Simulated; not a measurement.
# TaN (Fm-3m): free strain along [001] against strain, fitted and tested on a withheld row

System: TaN (Fm-3m), 1 N and 1 Ta in the cell. From the study “TaN (Fm-3m): modes against biaxial strain in the (001) plane”.

Method: DFT PBEsol, scalar-relativistic, plane waves, PAW; PAW set soft_1. Settings shared by all rows: cutoff 420 eV, 16×16×16 k-mesh. Spin-orbit coupling is left out, which can matter for the heavy elements here. The PAW files were made for PBE; the program adapts parts of them to the functional of the run, but their partial waves stay those of PBE, an approximation that was not tested in this session. Only the zone centre was solved, so an instability at another wavevector cannot show here.

Stress is positive in compression; energies are extrapolated to zero smearing, and E0 is that at rest; the edges not held and the atoms are relaxed in each cell; all runs use 16×16×16 k points and Methfessel-Paxton smearing of 0.2 eV.

Results; the value marked ? is withheld:

```tsv
strain (%)	free strain along [001] (%)
-4	?
-3	1.460
-2	0.887
-1	0.437
0	0.000
1	-0.442
2	-0.798
3	-1.098
4	-1.429
```

Q: Choose a law, fit it, and give the withheld free strain along [001] (strain = -4 %).

**Law.** A free edge answers a strain in proportion at first, so a cubic holds the ratio and its change. In symbols, y = c0 + c1 x + c2 x² + c3 x³, both in %, with free strain along [001] in %.

**Fit.** Least squares on 8 rows gives c0 = -0.020639, c1 = -0.42089, c2 = 0.020876 and c3 = -8.2576e-4.

```tsv
strain (%)	computed	fit	computed − fit
-3	1.460	1.4522	0.0078
-2	0.887	0.9113	-0.0243
-1	0.437	0.4220	0.0150
0	0.000	-0.0206	0.0206
1	-0.442	-0.4215	-0.0205
2	-0.798	-0.7855	-0.0125
3	-1.098	-1.1177	0.0197
4	-1.429	-1.4230	-0.0060
```

At zero strain the ratio is −c1 = 0.421, which for a (001) plane of a cubic crystal is 2 C12/C11.

**Prediction.** At strain = -4 % the law predicts 2.0498 %. The computed value is 2.195 %, 0.1452 above the prediction (7.1 % of it). The row lies beyond the fitted rows, so this is an extrapolation. The miss is 8.6 times the rms residual of the fit, 0.0170.

So the prediction fails: the law follows the fitted rows but not this one.

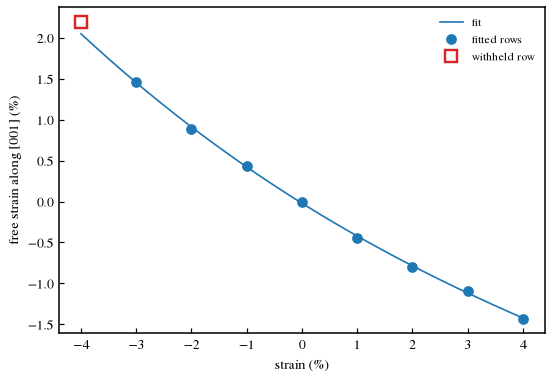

The rows, the fitted law and the withheld row.

Wall times in the study that this comes from, which may hold more runs than are used here (PBEsol, TaN, 2 atoms, k-mesh 16×16×16, cutoff 420 eV), all on 4 threads of Intel Xeon Platinum 8488C (Sapphire Rapids), shared host:

| run | runs | wall time |
| --- | --- | --- |
| cell relaxation | 10 | 1.5 to 8 s each |
| DFPT phonons | 9 | 6.2 to 16 s each |

[Logs are printed without paths, hosts, clocks, repeated set-up lines and the standing remarks that a program may print on its own settings, such as how far it seeks lower states.]

[Hosts, paths, dates, database ids (printed as entryN), source tags and the programs' standing remarks are cut or masked in the printed files.]
